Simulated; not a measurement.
# Run report: Cr3B7ClO13, field-gradient calculation (part 1 of 3)

Cr3B7ClO13 (F-43c, 48 atoms in the cell), computed with DFT, PBE+U, plane-wave PAW, default files, scalar-relativistic, Ueff = 3.5 eV on Cr d, spin-polarised.

It belongs to a series of runs on one base structure; here: Hubbard U on the d shell, antiparallel start moments at the relaxed positions.

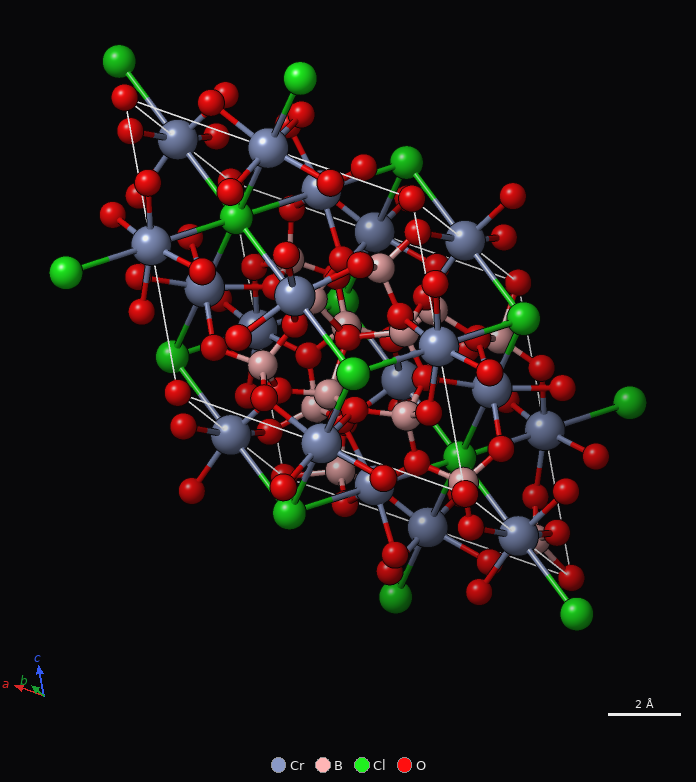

**Figure 1.** The structure (ball-and-stick view of the cell of the calculation, seen at an oblique angle; bonded neighbours outside the cell are drawn too).

### Input
```yaml
crystal:
  lattice:
    - [0.0, 6.066, 6.066]
    - [6.066, 0.0, 6.066]
    - [6.066, 6.066, 0.0]
  atoms:
    - { symbol: Cr, position: [0.0, 0.0, 0.5], spin: -4.0 }
    - { symbol: Cr, position: [0.5, 0.5, 0.0], spin: 4.0 }
    - { symbol: Cr, position: [0.5, 0.0, 0.0], spin: 4.0 }
    - { symbol: Cr, position: [0.0, 0.5, 0.5], spin: -4.0 }
    - { symbol: Cr, position: [0.0, 0.5, 0.0], spin: 4.0 }
    - { symbol: Cr, position: [0.5, 0.0, 0.5], spin: -4.0 }
    - { symbol: B, position: [0.0802417391, 0.0802417391, 0.0802417391] }
    - { symbol: B, position: [0.2592747827, 0.5802417391, 0.5802417391] }
    - { symbol: B, position: [0.0802417391, 0.0802417391, 0.7592747827] }
    - { symbol: B, position: [0.5802417391, 0.2592747827, 0.5802417391] }
    - { symbol: B, position: [0.7592747827, 0.0802417391, 0.0802417391] }
    - { symbol: B, position: [0.5802417391, 0.5802417391, 0.5802417391] }
    - { symbol: B, position: [0.0802417391, 0.7592747827, 0.0802417391] }
    - { symbol: B, position: [0.5802417391, 0.5802417391, 0.2592747827] }
    - { symbol: B, position: [0.75, 0.25, 0.25] }
    - { symbol: B, position: [0.25, 0.75, 0.25] }
    - { symbol: B, position: [0.25, 0.75, 0.75] }
    - { symbol: B, position: [0.75, 0.25, 0.75] }
    - { symbol: B, position: [0.25, 0.25, 0.75] }
    - { symbol: B, position: [0.75, 0.75, 0.25] }
    - { symbol: Cl, position: [0.25, 0.25, 0.25] }
    - { symbol: Cl, position: [0.75, 0.75, 0.75] }
    - { symbol: O, position: [0.9358772735, 0.2584340035, 0.1014011721] }
    - { symbol: O, position: [0.2042875509, 0.6014011721, 0.4358772735] }
    - { symbol: O, position: [0.2584340035, 0.9358772735, 0.7042875509] }
    - { symbol: O, position: [0.6014011721, 0.2042875509, 0.7584340035] }
    - { symbol: O, position: [0.7042875509, 0.1014011721, 0.2584340035] }
    - { symbol: O, position: [0.7584340035, 0.4358772735, 0.6014011721] }
    - { symbol: O, position: [0.1014011721, 0.7042875509, 0.9358772735] }
    - { symbol: O, position: [0.4358772735, 0.7584340035, 0.2042875509] }
    - { symbol: O, position: [0.1014011721, 0.9358772735, 0.2584340035] }
    - { symbol: O, position: [0.4358772735, 0.2042875509, 0.6014011721] }
    - { symbol: O, position: [0.7042875509, 0.2584340035, 0.9358772735] }
    - { symbol: O, position: [0.7584340035, 0.6014011721, 0.2042875509] }
    - { symbol: O, position: [0.2584340035, 0.7042875509, 0.1014011721] }
    - { symbol: O, position: [0.6014011721, 0.7584340035, 0.4358772735] }
    - { symbol: O, position: [0.9358772735, 0.1014011721, 0.7042875509] }
    - { symbol: O, position: [0.2042875509, 0.4358772735, 0.7584340035] }
    - { symbol: O, position: [0.2042875509, 0.7584340035, 0.6014011721] }
    - { symbol: O, position: [0.2584340035, 0.1014011721, 0.9358772735] }
    - { symbol: O, position: [0.6014011721, 0.4358772735, 0.2042875509] }
    - { symbol: O, position: [0.9358772735, 0.7042875509, 0.2584340035] }
    - { symbol: O, position: [0.4358772735, 0.6014011721, 0.7584340035] }
    - { symbol: O, position: [0.7042875509, 0.9358772735, 0.1014011721] }
    - { symbol: O, position: [0.7584340035, 0.2042875509, 0.4358772735] }
    - { symbol: O, position: [0.1014011721, 0.2584340035, 0.7042875509] }
    - { symbol: O, position: [0.0, 0.0, 0.0] }
    - { symbol: O, position: [0.5, 0.5, 0.5] }
magnetization:
  spin_polarized: true
kpoints:
  mp_grid: { grid: [3, 3, 3] }
scf:
  occupations: { method: fermi_dirac, width: 0.02 }
hamiltonian:
  xc: pbe
  pseudopotentials: { kind: paw }
  hubbard: [{ species: Cr, l: d, u_eff: 3.5 }]
output:
  forces: true
  stress: true
  populations: true
  efg:
    quadrupole_moments_barn: { Cr: -0.15, B: 0.04059, Cl: -0.08112, O: -0.02558 }
    contact_densities: true
```

Command:
```bash
dft run input.yaml --threads 4 --pin off --max-ram 8192MiB --backend cpu --events-out ev --progress --plain --runs-dir out
```

### Log
```
Cr: projections on atomic orbitals take those of the free atom [Ne] 3s2 3p6 3d5 4s1, of charge +0.00 (hamiltonian.pseudopotentials.projection_atoms); the dataset's partial waves leave at most 7.0e-7 of an orbital's norm unspanned inside its sphere
B: projections on atomic orbitals take those of the free atom [He] 2s2 2p1, of charge +0.00 (hamiltonian.pseudopotentials.projection_atoms); the dataset's partial waves leave at most 3.0e-9 of an orbital's norm unspanned inside its sphere
Cl: projections on atomic orbitals take those of the free atom [Ne] 3s2 3p5, of charge +0.00 (hamiltonian.pseudopotentials.projection_atoms); the dataset's partial waves leave at most 2.1e-7 of an orbital's norm unspanned inside its sphere
O: projections on atomic orbitals take those of the free atom [He] 2s2 2p4, of charge +0.00 (hamiltonian.pseudopotentials.projection_atoms); the dataset's partial waves leave at most 1.9e-8 of an orbital's norm unspanned inside its sphere
Engine: dft, x86_64-unknown-linux-gnu
Pseudopotentials: kind: paw
Pseudopotential: Cr, paw, valence charge 14, recommended cutoff 420 eV (normal), Cr.paw
Pseudopotential: B, paw, valence charge 3, recommended cutoff 420 eV (normal), B.paw
Pseudopotential: Cl, paw, valence charge 7, recommended cutoff 420 eV (normal), Cl.paw
Pseudopotential: O, paw, valence charge 6, recommended cutoff 420 eV (normal), O.paw
Functional definition: PBE
  parameter kappa = 0.804
  parameter beta = 0.06672455060314922
  exchange = pbe_x(kappa = kappa, mu = beta*pi^2/3)
  correlation = pbe_c(beta = beta)
Crystal: 48 atoms, lattice volume = 446.413 Å³
Basis set: ecut = 420 eV, 8657 PW (Γ), exchange–correlation on 120×120×120 points (8 copies of the dense FFT grid, shifted against one another)
Bands: 208, of which v1, the nominal top of the filled ones, is band 148 counted from 1 (147 counted from 0)
Symmetry: 3 space group operations
Space group: R3 (ITA 146), of the structure as read, at distance tolerance 7.6e-5 Å
Magnetic group: BNS 161.71 (UNI 1301), of the structure as read, at distance tolerance 7.6e-5 Å
k-points: 6 of 27 (time reversal used)
Non-local potential: Cr, projectors of the file, l = 0: 3, l = 1: 2, l = 2: 3, l = 3: 1
Non-local potential: B, projectors of the file, l = 0: 2, l = 1: 2, l = 2: 1
Non-local potential: Cl, projectors of the file, l = 0: 2, l = 1: 2, l = 2: 2
Non-local potential: O, projectors of the file, l = 0: 2, l = 1: 2, l = 2: 1
PAW form: soft (Blöchl's): semilocal exchange-correlation on the pseudo side does not see the compensation charge
PAW one-centre angular grid: Cr, 590 points (default); XC on 64 Gauss nodes
PAW one-centre angular grid: B, 110 points (default); XC on 64 Gauss nodes
PAW one-centre angular grid: Cl, 110 points (default); XC on 64 Gauss nodes
PAW one-centre angular grid: O, 110 points (default); XC on 64 Gauss nodes
Initial density: superposition of atomic densities (chi_scale 0.1, normalization cell, long waves kept (reshape's long-wave potential 0.62 eV rms))
Starting moments: Σ|m| = 24 μB on 6 of 48 sites
Starting magnetic order: altermagnet, g-wave, bulk spin-momentum locking; spin-degenerate planes through Γ normal to [0 1 0], [1 -1 0], [1 0 0] of the run's lattice
Initial wavefunctions: pseudopotential atomic-orbital guess
Functional: x = pbe(κ = 0.804, μ = 0.2195149727645171), c = pbe(β = 0.06672455060314922)
SCF iter   1: F=—  HF=-39403.617225 eV  |F-HF|=—  |Δ(HF+E_count)|=         —  Δρ=6.59e-2 (↑6.59e-2 ↓6.59e-2)  dr2=8.98e1  dr2_m=1.40e0  M=0.000 μB ∫|m|=27.414 μB  β_m=1.00  ethr=3.10e-3  ⟨swp⟩=5.2  Hψ=8943  notcnv=0  defer=378
preconditioner: auto → Resta (q_TF=auto, 2.548 Å⁻¹)  ε∞=4.2  [insulator: Δε(μ)=0.209 eV  Ē_g=15.375 eV  σ=0.020 eV  W_gap=0.99  n_scr=136 (ndim 8)  ℏωp=27.7 eV  f_vac=0.008  D(μ)=0.20/eV (n_scr^D=0)  ε∞_Penn≈4.2]
spin=Collinear: Resta preconditioning applied to the charge; magnetization (m = ρ↑ − ρ↓) channel mixes plain (no charge-response kernel on spin).
SCF iter   2: F=—  HF=-39392.188458 eV  |F-HF|=—  |Δ(HF+E_count)|=    1.14e1  Δρ=3.31e-2 (↑3.31e-2 ↓3.31e-2)  dr2=1.64e1  dr2_m=5.72e-1  M=0.000 μB ∫|m|=25.970 μB  β_m=0.30  ethr=3.10e-3  ⟨swp⟩=3.0  Hψ=4936  notcnv=0  defer=575
SCF iter   3: F=—  HF=-39390.951431 eV  |F-HF|=—  |Δ(HF+E_count)|=    1.24e0  Δρ=2.19e-2 (↑2.19e-2 ↓2.19e-2)  dr2=4.64e0  dr2_m=6.52e-1  M=0.000 μB ∫|m|=25.452 μB  β_m=0.30  ethr=3.10e-3  ⟨swp⟩=3.0  Hψ=3647  notcnv=0  defer=592
SCF iter   4: F=—  HF=-39391.580666 eV  |F-HF|=—  |Δ(HF+E_count)|=   6.29e-1  Δρ=1.41e-2 (↑1.41e-2 ↓1.41e-2)  dr2=8.83e-1  dr2_m=4.75e-1  M=0.000 μB ∫|m|=25.141 μB  β_m=0.30  ethr=1.57e-3  ⟨swp⟩=3.2  Hψ=4287  notcnv=0  defer=662
SCF iter   5: F=—  HF=-39392.307375 eV  |F-HF|=—  |Δ(HF+E_count)|=   7.27e-1  Δρ=7.56e-3 (↑7.56e-3 ↓7.56e-3)  dr2=7.27e-2  dr2_m=2.15e-1  M=0.000 μB ∫|m|=24.979 μB  β_m=0.30  ethr=2.98e-4  ⟨swp⟩=3.7  Hψ=4325  notcnv=0  defer=648
SCF iter   6: F=—  HF=-39392.723883 eV  |F-HF|=—  |Δ(HF+E_count)|=   4.17e-1  Δρ=5.99e-3 (↑5.99e-3 ↓5.99e-3)  dr2=5.22e-2  dr2_m=1.34e-1  M=0.000 μB ∫|m|=24.860 μB  β_m=0.30  ethr=2.45e-5  ⟨swp⟩=3.1  Hψ=2872  notcnv=0  defer=633
SCF iter   7: F=—  HF=-39392.949514 eV  |F-HF|=—  |Δ(HF+E_count)|=   2.26e-1  Δρ=4.10e-3 (↑4.10e-3 ↓4.10e-3)  dr2=3.98e-3  dr2_m=6.75e-2  M=0.000 μB ∫|m|=24.797 μB  β_m=0.30  ethr=1.76e-5  ⟨swp⟩=3.0  Hψ=3741  notcnv=0  defer=633
SCF iter   8: F=—  HF=-39393.076168 eV  |F-HF|=—  |Δ(HF+E_count)|=   1.27e-1  Δρ=3.29e-3 (↑3.29e-3 ↓3.29e-3)  dr2=1.62e-3  dr2_m=4.39e-2  M=0.000 μB ∫|m|=24.725 μB  β_m=0.30  ethr=1.34e-6  ⟨swp⟩=2.2  Hψ=4120  notcnv=0  defer=634
Mixer restart at iter 8: flushing history
spin-set hold released at iteration 8 (site moments contracting): the magnetisation degrees of freedom join the quasi-Newton model from the next iteration; the mixer history was flushed
SCF iter   9: F=—  HF=-39393.147839 eV  |F-HF|=—  |Δ(HF+E_count)|=   7.17e-2  Δρ=2.59e-3 (↑2.59e-3 ↓2.59e-3)  dr2=2.08e-3  dr2_m=2.70e-2  M=0.000 μB ∫|m|=24.671 μB  β_m=0.65  ethr=5.46e-7  ⟨swp⟩=2.2  Hψ=3728  notcnv=0  defer=634
SCF iter  10: F=—  HF=-39393.237957 eV  |F-HF|=—  |Δ(HF+E_count)|=   9.01e-2  Δρ=3.93e-4 (↑3.93e-4 ↓3.93e-4)  dr2=7.58e-4  dr2_m=2.61e-4  M=0.000 μB ∫|m|=24.511 μB  β_m=0.64  ethr=5.46e-7  ⟨swp⟩=4.2  Hψ=4666  notcnv=0  defer=634
SCF iter  11: F=—  HF=-39393.237898 eV  |F-HF|=—  |Δ(HF+E_count)|=   5.99e-5  Δρ=1.65e-4 (↑1.65e-4 ↓1.65e-4)  dr2=1.58e-4  dr2_m=8.87e-5  M=0.000 μB ∫|m|=24.504 μB  β_m=0.71  ethr=2.56e-7  ⟨swp⟩=2.0  Hψ=4317  notcnv=0  defer=634
SCF iter  12: F=—  HF=-39393.237953 eV  |F-HF|=—  |Δ(HF+E_count)|=   5.51e-5  Δρ=6.70e-5 (↑6.70e-5 ↓6.70e-5)  dr2=1.50e-5  dr2_m=1.47e-5  M=0.000 μB ∫|m|=24.499 μB  β_m=0.86  ethr=5.35e-8  ⟨swp⟩=2.0  Hψ=2876  notcnv=0  defer=634
SCF iter  13: F=—  HF=-39393.237974 eV  |F-HF|=—  |Δ(HF+E_count)|=   2.15e-5  Δρ=1.87e-5 (↑1.87e-5 ↓1.87e-5)  dr2=1.62e-6  dr2_m=8.82e-7  M=0.000 μB ∫|m|=24.495 μB  β_m=0.93  ethr=5.07e-9  ⟨swp⟩=2.0  Hψ=3903  notcnv=0  defer=634
SCF iter  14: F=—  HF=-39393.237977 eV  |F-HF|=—  |Δ(HF+E_count)|=   3.35e-6  Δρ=1.07e-5 (↑1.07e-5 ↓1.07e-5)  dr2=1.09e-6  dr2_m=6.45e-8  M=0.000 μB ∫|m|=24.494 μB  β_m=0.94  ethr=5.46e-10  ⟨swp⟩=2.0  Hψ=3458  notcnv=0  defer=634
SCF iter  15: F=—  HF=-39393.237978 eV  |F-HF|=—  |Δ(HF+E_count)|=   7.50e-7  Δρ=4.07e-6 (↑4.07e-6 ↓4.07e-6)  dr2=1.47e-7  dr2_m=1.23e-8  M=0.000 μB ∫|m|=24.494 μB  β_m=0.95  ethr=3.69e-10  ⟨swp⟩=2.0  Hψ=3314  notcnv=0  defer=634
SCF iter  16: F=-39393.237978 eV  HF=-39393.237978 eV  |F-HF|=1.47e-8  |Δ(HF+E_count)|=   1.47e-7  Δρ=1.55e-6 (↑1.55e-6 ↓1.55e-6)  dr2=2.48e-8  dr2_m=1.38e-9  M=0.000 μB ∫|m|=24.494 μB  ethr=3.38e-11  ⟨swp⟩=13.8  Hψ=13833  notcnv=0
SCF 1 converged in 16 iterations: F = -39393.237978 eV  dr2 = 2.48e-8
  greatest PAW one-centre occupation: 1.000 electrons in one spin orbital (limit 2), on the Cr atom at site 5 (counted from 0), in its partial waves of l = 0
```

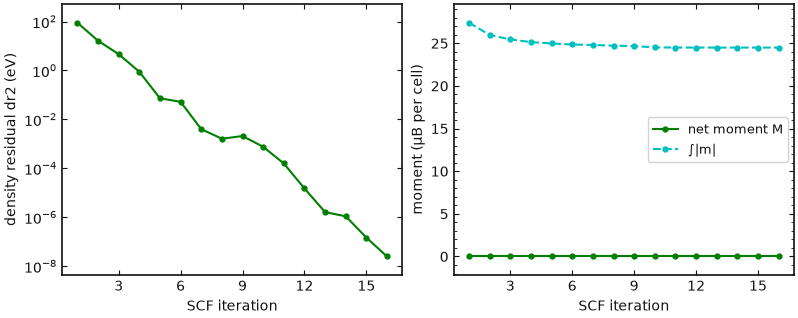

**Figure 2.** Convergence of the self-consistent field: density residual dr2 and magnetic moment against the SCF iteration. The residual falls almost steadily, with no more than small rises. The net moment stays at 0.0 μB per cell.

```
SCF converged after 16 iterations
Magnetization: 0.0000 μB (148.0000 up, 148.0000 down)
Absolute magnetization: 24.5227 μB (∫|ρ↑−ρ↓|, with the PAW one-centre terms)
Spin contamination: 12.0474 ħ² per cell (⟨S²⟩ above its minimum at these occupations)
Per-site moments (μB) at R_I (Å): [(-3.13403750438866, 0.8466305405363665), (3.134037507935633, 0.8466305405363667), (3.1340375079356306, 0.8466305405363665), (-3.1340375043886617, 0.8466305405363667), (3.134037507935633, 0.8466305405363665), (-3.1340375043886595, 0.8466305405363667), (0.000960953751932882, 0.5924775270823418), (-0.0009609548384079268, 0.5924775270823414), (-0.0028833398947165625, 0.5924775270823417), (-0.0009609548384079797, 0.5924775270823414), (0.0009609537519327054, 0.5924775270823417), (-0.0009609548384079111, 0.5924775270823414), (0.0009609537519327342, 0.5924775270823417), (0.002883339418220374, 0.5924775270823414), (6.579532783421828e-5, 0.6067198205774565), (6.57953278342357e-5, 0.6067198205774565), (-6.579847607909392e-5, 0.6067198205774565), (-6.579847607907911e-5, 0.6067198205774565), (-6.579847607911706e-5, 0.6067198205774565), (6.579532783419382e-5, 0.6067198205774565), (6.291969352426558e-7, 1.2511124999999998), (-6.299292321671286e-7, 1.2511124999999998), (-0.008212010487039316, 0.5924775270823418), (0.007139238860783155, 0.5924775270823414), (0.007522352093507355, 0.5924775270823417), (-0.007829303629410887, 0.5924775270823416), (0.007829306193337698, 0.5924775270823418), (0.008212012281818068, 0.5924775270823414), (-0.007139235843122949, 0.5924775270823417), (-0.00752234932966159, 0.5924775270823416), (0.007829306193337684, 0.5924775270823418), (0.008212012281818112, 0.5924775270823414), (-0.007139235843123133, 0.5924775270823417), (-0.007522349329661546, 0.5924775270823416), (-0.008212010487039087, 0.5924775270823418), (0.007139238860782851, 0.5924775270823414), (0.00752235209350731, 0.5924775270823417), (-0.007829303629410892, 0.5924775270823416), (0.008212012281818122, 0.5924775270823416), (-0.00713923584312292, 0.5924775270823418), (-0.007522349329661581, 0.5924775270823414), (0.007829306193337658, 0.5924775270823417), (-0.007829303629410799, 0.5924775270823414), (-0.008212010487039175, 0.5924775270823417), (0.007139238860782756, 0.5924775270823416), (0.007522352093507339, 0.5924775270823418), (-2.6615255565608053e-7, 0.6955323183665203), (2.617178712430329e-7, 0.6955323183665202)]
Free energy (F): -39393.237978 eV
Harris-Foulkes:  -39393.237978 eV  (|F-HF|=1.47e-8)
Internal energy: -39393.237978 eV  (E = F + TS)
E sigma→0 (E₀):  -39393.237978 eV
Fermi energy:    9.431266 eV
--- Per-component energies (eV) ---
  E_band       = -2000.897415
  E_kinetic    = 7679.954729
  E_local      = -22080.989043  (includes V_loc(G=0)·N_el)
  E_nonlocal   = 1979.618157
  E_hartree    = 8596.716517
  E_xc         = -3407.623536
  E_vxc        = -4278.559689  (∫ρ·V_xc dr)
  E_hubbard    = 5.134708  (on-site DFT+U / exact-exchange correction)
  E_vhub       = -36.577828  (the Hubbard potential's part of the band-sum identity)
  E_paw        = -13749.266113  (= ΣΔE_a)
  E_vpaw       = -2457.855797  (= ΣTr[D̂ρ^β])
  E_aug_tail   = 0.068404  (compensation charges beyond the density's cutoff)
  E_ewald      = -18416.851801
  E_smearing   = -0.000000  (= −TS)
  E_closure    = 0.000000  (closes the sum)
  Σ components = -39393.237978   (vs F -39393.237978, Δ=0.00e0)
```

Cost: the run behind this (48 atoms in its input) took 41 s on 4 threads (processor not recorded). The program was a development build.
